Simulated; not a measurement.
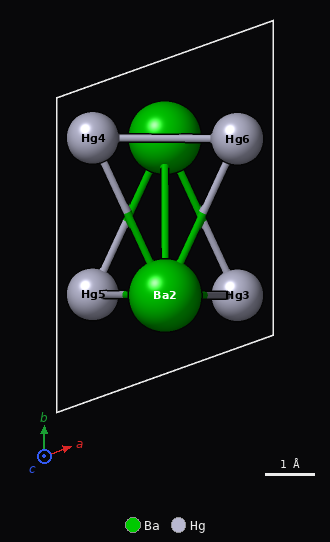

Figure 1. The structure as given in the input (ball-and-stick view of the reduced cell, along the c axis; atoms are numbered from 1 in the order of the input).

# Run report: BaHg₂, geometry relaxation (part 1 of 2)

The run: geometry relaxation of BaHg₂ (6 atoms in the cell). Method and program: DFT PBE, scalar-relativistic, plane waves, PAW, no spin polarisation.

The structure derives from a Materials Project entry. It belongs to a series of runs on one base structure; here: structure listed in a database for this formula (Imma, No. 74). Figures and captions count atoms from 1; the log counts them from 0 in places.

What the program printed:
```
Engine: dft, aarch64-unknown-linux-gnu
Pseudopotentials: kind: paw
Pseudopotential: Ba, paw, valence charge 10, recommended cutoff 420 eV (normal), Ba.paw
Pseudopotential: Hg, paw, valence charge 20, recommended cutoff 420 eV (normal), Hg.paw
Functional definition: PBE
  parameter kappa = 0.804
  parameter beta = 0.06672455060314922
  exchange = pbe_x(kappa = kappa, mu = beta*pi^2/3)
  correlation = pbe_c(beta = beta)
Crystal: 6 atoms, lattice volume = 195.057 Å³
Basis set: ecut = 420 eV, 3791 PW (Γ), exchange–correlation on 90×90×90 points (8 copies of the dense FFT grid, shifted against one another)
Bands: 60, of which v1, the nominal top of the filled ones, is band 50 counted from 1 (49 counted from 0)
Symmetry: 8 space group operations
Space group: Imma (ITA 74), of the structure as read, at distance tolerance 5.8e-5 Å
k-points: 95 of 512
Non-local potential: Ba, projectors of the file, l = 0: 3, l = 1: 2, l = 2: 2, l = 3: 2
Non-local potential: Hg, projectors of the file, l = 0: 3, l = 1: 2, l = 2: 2, l = 3: 1
PAW form: soft (Blöchl's): semilocal exchange-correlation on the pseudo side does not see the compensation charge
PAW one-centre angular grid: Ba, 194 points (default); XC on 64 Gauss nodes
PAW one-centre angular grid: Hg, 590 points (default); XC on 64 Gauss nodes
Initial density: superposition of atomic densities (neutral atoms: chi_scale 0, normalization atom), corrected by the library's trained network
Initial wavefunctions: pseudopotential atomic-orbital guess
Functional: x = pbe(κ = 0.804, μ = 0.2195149727645171), c = pbe(β = 0.06672455060314922)
SCF iter   1: F=—  HF=-67156.028241 eV  |F-HF|=—  |Δ(HF+E_count)|=         —  Δρ=1.78e-3  dr2=1.98e-2  ethr=1.77e-3  ⟨swp⟩=9.5  Hψ=26306  notcnv=0  defer=5
preconditioner: auto → Kerker (q_TF=auto, 2.441 Å⁻¹)  [metal: Δε(μ)=0.006 eV  Ē_g=9.932 eV  σ=0.100 eV  W_gap=0.04  n_scr=50 (ndim 8)  ℏωp=21.3 eV  f_vac=0.000  D(μ)=4.68/eV (n_scr^D=36)]
SCF iter   2: F=—  HF=-67156.024247 eV  |F-HF|=—  |Δ(HF+E_count)|=   3.99e-3  Δρ=1.22e-3  dr2=1.04e-2  ethr=1.98e-5  ⟨swp⟩=2.8  Hψ=11234  notcnv=0  defer=9
SCF iter   3: F=—  HF=-67156.021700 eV  |F-HF|=—  |Δ(HF+E_count)|=   2.55e-3  Δρ=4.35e-4  dr2=1.05e-3  ethr=1.04e-5  ⟨swp⟩=2.1  Hψ=9315  notcnv=0  defer=9
SCF iter   4: F=—  HF=-67156.021498 eV  |F-HF|=—  |Δ(HF+E_count)|=   2.03e-4  Δρ=1.75e-4  dr2=7.01e-5  ethr=1.05e-6  ⟨swp⟩=2.0  Hψ=9628  notcnv=0  defer=9
SCF iter   5: F=—  HF=-67156.021441 eV  |F-HF|=—  |Δ(HF+E_count)|=   5.70e-5  Δρ=3.70e-5  dr2=5.95e-6  ethr=7.01e-8  ⟨swp⟩=2.0  Hψ=10064  notcnv=0  defer=9
SCF iter   6: F=—  HF=-67156.021442 eV  |F-HF|=—  |Δ(HF+E_count)|=   1.52e-6  Δρ=1.96e-5  dr2=1.48e-6  ethr=5.95e-9  ⟨swp⟩=2.0  Hψ=9571  notcnv=0  defer=9
SCF iter   7: F=-67156.021442 eV  HF=-67156.021442 eV  |F-HF|=3.06e-8  |Δ(HF+E_count)|=   2.45e-7  Δρ=4.87e-6  dr2=7.83e-8  ethr=1.00e-10  ⟨swp⟩=10.6  Hψ=33532  notcnv=0
SCF 1 converged in 7 iterations: F = -67156.021442 eV  dr2 = 7.83e-8
  greatest PAW one-centre occupation: 1.000 electrons in one spin orbital (limit 2), on the Hg atom at site 5 (counted from 0), in its partial waves of l = 0
relax step   1: F+E_penalty+E_count = -67156.02144179 eV  Δ(F+E_penalty+E_count) = +0.000e0 eV  max|allowed force component| = 5.135e-4 eV/Å  Δτ_max = 0.0000 Å  P = +0.711 GPa  Ω = 195.057 Å³  (7 SCF iters, dr2 threshold 1.00e-7 eV, accepted)
Crystal: 6 atoms, lattice volume = 198.893 Å³
Basis set: ecut = 420 eV, 3897 PW (Γ), exchange–correlation on 90×90×90 points (8 copies of the dense FFT grid, shifted against one another)
Initial density: handed on by an earlier stage of this run
Initial wavefunctions: those handed on with the density
iter 1 solved again at ethr=1.07e-5 eV; its pass at ethr=3.10e-3 eV (dr2=1.07e-2 eV) is discarded
SCF iter   1: F=—  HF=-67156.034934 eV  |F-HF|=—  |Δ(HF+E_count)|=         —  Δρ=1.48e-3  dr2=1.13e-2  ethr=1.07e-5  ⟨swp⟩=3.3  Hψ=29506  notcnv=0
preconditioner: auto → Kerker (q_TF=auto, 2.433 Å⁻¹)  [metal: Δε(μ)=0.010 eV  Ē_g=9.896 eV  σ=0.100 eV  W_gap=0.06  n_scr=50 (ndim 8)  ℏωp=21.1 eV  f_vac=0.000  D(μ)=4.94/eV (n_scr^D=36)]
SCF iter   2: F=—  HF=-67156.032502 eV  |F-HF|=—  |Δ(HF+E_count)|=   2.43e-3  Δρ=7.81e-4  dr2=4.04e-3  ethr=1.07e-5  ⟨swp⟩=2.2  Hψ=8713  notcnv=0
SCF iter   3: F=—  HF=-67156.031235 eV  |F-HF|=—  |Δ(HF+E_count)|=   1.27e-3  Δρ=2.73e-4  dr2=4.65e-4  ethr=4.04e-6  ⟨swp⟩=2.0  Hψ=8755  notcnv=0
SCF iter   4: F=—  HF=-67156.030971 eV  |F-HF|=—  |Δ(HF+E_count)|=   2.64e-4  Δρ=7.63e-5  dr2=2.60e-5  ethr=4.65e-7  ⟨swp⟩=2.0  Hψ=9535  notcnv=0
SCF iter   5: F=—  HF=-67156.030966 eV  |F-HF|=—  |Δ(HF+E_count)|=   4.40e-6  Δρ=2.44e-5  dr2=1.30e-6  ethr=2.60e-8  ⟨swp⟩=2.0  Hψ=9947  notcnv=0
SCF iter   6: F=-67156.030967 eV  HF=-67156.030967 eV  |F-HF|=1.07e-8  |Δ(HF+E_count)|=   3.46e-7  Δρ=6.22e-6  dr2=1.14e-7  ethr=6.00e-10  ⟨swp⟩=9.1  Hψ=29036  notcnv=0
SCF 2 converged in 6 iterations: F = -67156.030967 eV  dr2 = 1.14e-7
relax step   2: F+E_penalty+E_count = -67156.03096663 eV  Δ(F+E_penalty+E_count) = -9.525e-3 eV  max|allowed force component| = 7.229e-4 eV/Å  Δτ_max = 0.0009 Å  P = +0.113 GPa  Ω = 198.893 Å³  energy of the carried Pulay correction = -6.398e-4 eV  (6 SCF iters, dr2 threshold 6.00e-7 eV, accepted)
Crystal: 6 atoms, lattice volume = 199.712 Å³
Basis set: ecut = 420 eV, 3921 PW (Γ), exchange–correlation on 90×90×90 points (8 copies of the dense FFT grid, shifted against one another)
iter 1 solved again at ethr=3.28e-7 eV; its pass at ethr=3.10e-3 eV (dr2=3.28e-4 eV) is discarded
SCF iter   1: F=—  HF=-67156.031448 eV  |F-HF|=—  |Δ(HF+E_count)|=         —  Δρ=3.08e-4  dr2=5.07e-4  ethr=3.28e-7  ⟨swp⟩=3.0  Hψ=25063  notcnv=0
preconditioner: auto → Kerker (q_TF=auto, 2.431 Å⁻¹)  [metal: Δε(μ)=0.006 eV  Ē_g=9.850 eV  σ=0.100 eV  W_gap=0.03  n_scr=50 (ndim 8)  ℏωp=21.0 eV  f_vac=0.000  D(μ)=4.98/eV (n_scr^D=36)]
SCF iter   2: F=—  HF=-67156.031344 eV  |F-HF|=—  |Δ(HF+E_count)|=   1.04e-4  Δρ=1.62e-4  dr2=1.81e-4  ethr=3.28e-7  ⟨swp⟩=2.0  Hψ=9832  notcnv=0
SCF iter   3: F=—  HF=-67156.031293 eV  |F-HF|=—  |Δ(HF+E_count)|=   5.13e-5  Δρ=5.59e-5  dr2=2.30e-5  ethr=1.81e-7  ⟨swp⟩=2.0  Hψ=9633  notcnv=0
SCF iter   4: F=—  HF=-67156.031173 eV  |F-HF|=—  |Δ(HF+E_count)|=   1.20e-4  Δρ=1.90e-5  dr2=1.35e-6  ethr=2.30e-8  ⟨swp⟩=2.4  Hψ=9780  notcnv=0
SCF iter   5: F=—  HF=-67156.031173 eV  |F-HF|=—  |Δ(HF+E_count)|=   2.27e-7  Δρ=7.07e-6  dr2=1.03e-7  ethr=1.35e-9  ⟨swp⟩=2.0  Hψ=10035  notcnv=0
SCF iter   6: F=-67156.031173 eV  HF=-67156.031173 eV  |F-HF|=7.71e-10  |Δ(HF+E_count)|=   1.08e-8  Δρ=1.36e-6  dr2=5.61e-9  ethr=3.86e-11  ⟨swp⟩=7.7  Hψ=28183  notcnv=0
SCF 3 converged in 6 iterations: F = -67156.031173 eV  dr2 = 5.61e-9
relax step   3: F+E_penalty+E_count = -67156.03117274 eV  Δ(F+E_penalty+E_count) = -2.061e-4 eV  max|allowed force component| = 7.174e-4 eV/Å  Δτ_max = 0.0010 Å  P = +0.011 GPa  Ω = 199.712 Å³  energy of the carried Pulay correction = -7.749e-4 eV  (6 SCF iters, dr2 threshold 3.86e-8 eV, accepted)
Crystal: 6 atoms, lattice volume = 199.926 Å³
Basis set: ecut = 420 eV, 3913 PW (Γ), exchange–correlation on 90×90×90 points (8 copies of the dense FFT grid, shifted against one another)
iter 1 solved again at ethr=8.37e-8 eV; its pass at ethr=3.10e-3 eV (dr2=8.37e-5 eV) is discarded
SCF iter   1: F=—  HF=-67156.031315 eV  |F-HF|=—  |Δ(HF+E_count)|=         —  Δρ=1.14e-4  dr2=7.35e-5  ethr=8.37e-8  ⟨swp⟩=3.0  Hψ=26096  notcnv=0
preconditioner: auto → Kerker (q_TF=auto, 2.431 Å⁻¹)  [metal: Δε(μ)=0.003 eV  Ē_g=9.841 eV  σ=0.100 eV  W_gap=0.01  n_scr=50 (ndim 8)  ℏωp=21.0 eV  f_vac=0.000  D(μ)=5.01/eV (n_scr^D=36)]
SCF iter   2: F=—  HF=-67156.031316 eV  |F-HF|=—  |Δ(HF+E_count)|=   8.73e-7  Δρ=6.22e-5  dr2=2.62e-5  ethr=7.35e-8  ⟨swp⟩=2.3  Hψ=8868  notcnv=0
SCF iter   3: F=—  HF=-67156.031296 eV  |F-HF|=—  |Δ(HF+E_count)|=   2.01e-5  Δρ=1.56e-5  dr2=1.68e-6  ethr=2.62e-8  ⟨swp⟩=2.0  Hψ=9512  notcnv=0
SCF iter   4: F=—  HF=-67156.031186 eV  |F-HF|=—  |Δ(HF+E_count)|=   1.09e-4  Δρ=6.45e-6  dr2=2.02e-7  ethr=1.68e-9  ⟨swp⟩=2.1  Hψ=9355  notcnv=0
SCF iter   5: F=—  HF=-67156.031186 eV  |F-HF|=—  |Δ(HF+E_count)|=   4.65e-8  Δρ=2.19e-6  dr2=1.54e-8  ethr=2.02e-10  ⟨swp⟩=2.0  Hψ=9889  notcnv=0
SCF iter   6: F=—  HF=-67156.031186 eV  |F-HF|=—  |Δ(HF+E_count)|=   2.52e-9  Δρ=5.68e-7  dr2=1.10e-9  ethr=1.54e-11  ⟨swp⟩=2.0  Hψ=10121  notcnv=0
SCF iter   7: F=—  HF=-67156.031186 eV  |F-HF|=—  |Δ(HF+E_count)|=  6.69e-10  Δρ=1.76e-7  dr2=2.58e-10  ethr=1.10e-12  ⟨swp⟩=2.0  Hψ=10301  notcnv=0
SCF iter   8: F=-67156.031186 eV  HF=-67156.031186 eV  |F-HF|=2.91e-11  |Δ(HF+E_count)|=    0.00e0  Δρ=6.34e-8  dr2=1.72e-11  ethr=1.00e-12  ⟨swp⟩=4.7  Hψ=25962  notcnv=0
SCF 4 converged in 8 iterations: F = -67156.031186 eV  dr2 = 1.72e-11
relax step   4: F+E_penalty+E_count = -67156.03118634 eV  Δ(F+E_penalty+E_count) = -1.360e-5 eV  max|allowed force component| = 6.442e-4 eV/Å  Δτ_max = 0.0011 Å  P = -0.005 GPa  Ω = 199.926 Å³  energy of the carried Pulay correction = -8.102e-4 eV  (8 SCF iters, accepted)
Initial wavefunctions: pseudopotential atomic-orbital guess (no wavefunctions were taken with the density)
iter 1 solved again at ethr=6.46e-8 eV; its pass at ethr=3.10e-3 eV (dr2=6.46e-5 eV) is discarded
SCF iter   1: F=—  HF=-67156.030357 eV  |F-HF|=—  |Δ(HF+E_count)|=         —  Δρ=2.54e-4  dr2=3.37e-6  ethr=6.46e-8  ⟨swp⟩=4.4  Hψ=45751  notcnv=0
preconditioner: auto → Kerker (q_TF=auto, 2.431 Å⁻¹)  [metal: Δε(μ)=0.003 eV  Ē_g=9.839 eV  σ=0.100 eV  W_gap=0.02  n_scr=50 (ndim 8)  ℏωp=21.0 eV  f_vac=0.000  D(μ)=5.01/eV (n_scr^D=36)]
SCF iter   2: F=—  HF=-67156.031528 eV  |F-HF|=—  |Δ(HF+E_count)|=   1.17e-3  Δρ=1.29e-4  dr2=8.41e-7  ethr=3.37e-9  ⟨swp⟩=2.0  Hψ=10428  notcnv=0
SCF iter   3: F=—  HF=-67156.031966 eV  |F-HF|=—  |Δ(HF+E_count)|=   4.37e-4  Δρ=3.44e-6  dr2=2.14e-9  ethr=8.41e-10  ⟨swp⟩=2.0  Hψ=9433  notcnv=0
SCF iter   4: F=—  HF=-67156.031966 eV  |F-HF|=—  |Δ(HF+E_count)|=   2.55e-7  Δρ=4.49e-7  dr2=4.52e-10  ethr=1.00e-12  ⟨swp⟩=9.9  Hψ=32023  notcnv=0
SCF iter   5: F=-67156.031966 eV  HF=-67156.031966 eV  |F-HF|=2.91e-11  |Δ(HF+E_count)|=   1.31e-9  Δρ=1.45e-7  dr2=5.25e-11  ethr=1.00e-12  ⟨swp⟩=3.8  Hψ=21710  notcnv=0
SCF 5 converged in 5 iterations: F = -67156.031966 eV  dr2 = 5.25e-11
relax step   5: F+E_penalty+E_count = -67156.03196612 eV  Δ(F+E_penalty+E_count) = -7.798e-4 eV  max|allowed force component| = 6.432e-4 eV/Å  Δτ_max = 0.0000 Å  P = -0.008 GPa  Ω = 199.926 Å³  stress off target by 2.11e-2 GPa  SCF on the basis re-selected at this cell (its energy is not comparable with the rows above)  (5 SCF iters)
```

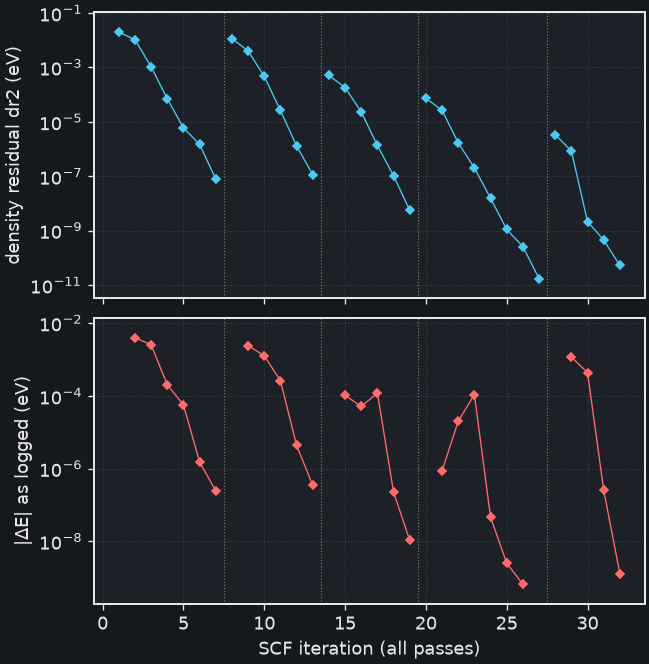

Figure 2. Convergence of the self-consistent field: density residual dr2 and size of the energy change against the SCF iteration. The dotted lines part the SCF passes of the relaxation: geometry steps, rejected trials and re-solves on a re-selected basis. The 5 passes take 5 to 8 iterations each, 32 in all.

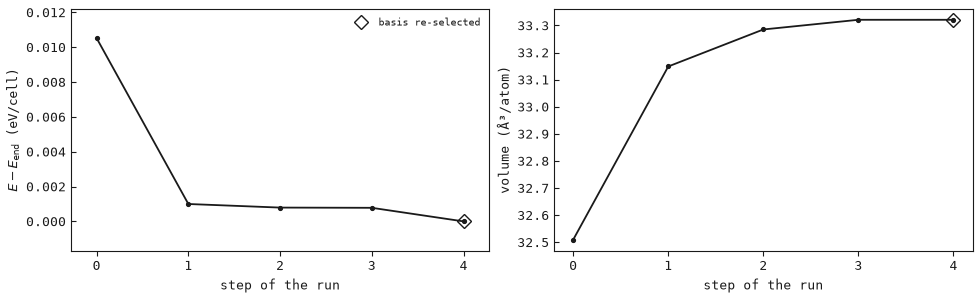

Figure 3. Progress of the relaxation, step by step (the first geometry is step 0 here and step 1 in the log).

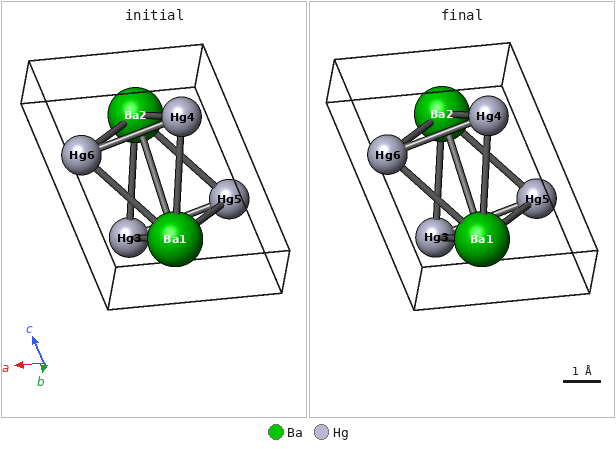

Figure 4. Before (left) and after (right) the relaxation, at one scale (ball-and-stick view of the reduced cell, seen at an oblique angle). Over 3 geometry steps the energy falls by 9.7 meV per cell of the calculation. Largest force component: 0.00051 eV/Å at the start, 0.00064 eV/Å at the end. Pressure: 0.71 GPa at the start and −0.01 GPa at the end. No atom moves by more than 0.005 Å relative to the cell. The volume changes by +2.5 %, with a 5.171 → 5.219 Å (+0.9 %), b = c 6.673 → 6.726 Å (+0.8 %). Distances before and after: Ba1–Ba2 4.171 → 4.203 Å, Ba1–Hg4 3.644 → 3.676 Å, Ba1–Hg3 3.649 → 3.680 Å, Hg3–Hg5 2.995 → 3.022 Å. The space group stays Imma (No. 74). A last SCF at the same geometry on a re-selected plane-wave basis shifts the energy by −0.8 meV per cell of the calculation. (Atoms are counted from 1 in the order of the input.)

Cost: the PBE cell relaxation behind this (6 atoms in its input) needed 6.4 min (wall time) on one thread of Arm Neoverse V1, with a peak memory of 0.96 GiB. The command was `dft run input.yaml --threads 1 --pin off --max-ram 2560MiB --backend cpu --events-out ev --progress --plain --runs-dir out`. The host was shared with other jobs. The program was a development build.
